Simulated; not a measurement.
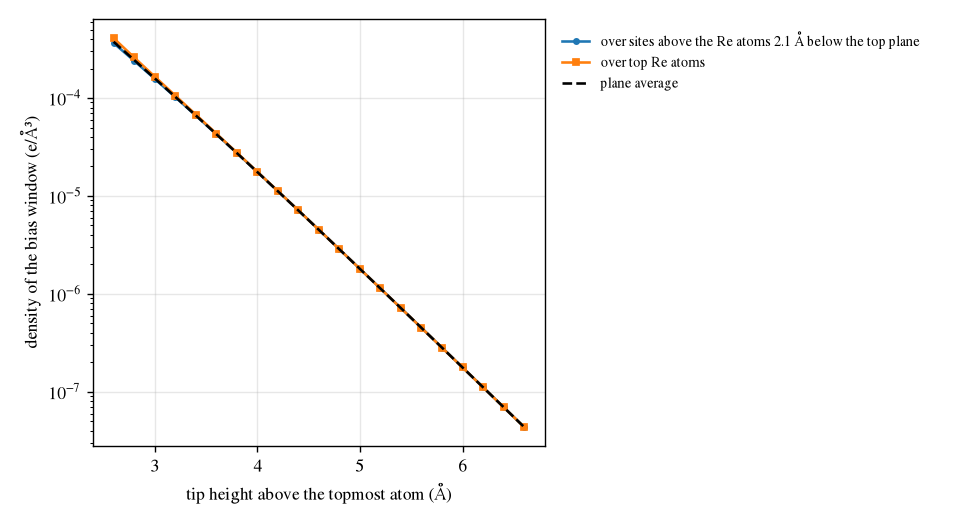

Approach curves over Re(111) (Fm-3m bulk, 5 atomic planes (those closer than 0.6 Å count as one), 9 Å) at a sample bias of +0.25 V.

Images follow the Tersoff–Hamann model: the current is the local density of the sample's states between the Fermi level and the bias, at the tip's centre. Bias windows are sharp sums over the levels of the k mesh.

These are results of DFT PBE, scalar-relativistic, plane waves, PAW, not measurements. Cutoff 420 eV, 24 × 24 k-points, Gaussian smearing 0.1 eV, dipole correction. The slab is a cut without reconstruction beyond its cell, at the source's lattice constants, with its lower half held fixed and the rest relaxed. This isn't the element's usual hcp form. No spin polarisation. Spin–orbit coupling is left out; with Re it can shift levels and gaps. The run couldn't confirm all of its levels under its output density. The run warns that the functional's potential is rough in the thin density of the vacuum, where the tip is; weak contrasts and barriers may feel it.

> How fast does the current decay, and what apparent barrier height does that imply?

Near 4 Å the plane average falls as exp(−2.24 z/Å), a factor of 9.4 per ångström, which gives an apparent barrier of 4.8 eV (0.952 eV Å² times the slope squared). The vacuum level lies 5.04 eV above zero bias. The upper edge of the window lies 4.79 eV under it. The apparent barrier is close to 4.79 eV.

Cost: of two timed runs behind this (inputs of 5 atoms), the shorter took 71 s of wall time and the longer 1.9 min, on one thread of Arm Neoverse V2. Among them: PBE relaxation, 71 s. Launch command: `dft run input.yaml --threads 1 --pin off --max-ram 2211MiB --backend cpu --events-out ev --progress --plain --runs-dir out`. The hosts were shared with other jobs. The program was a development build.
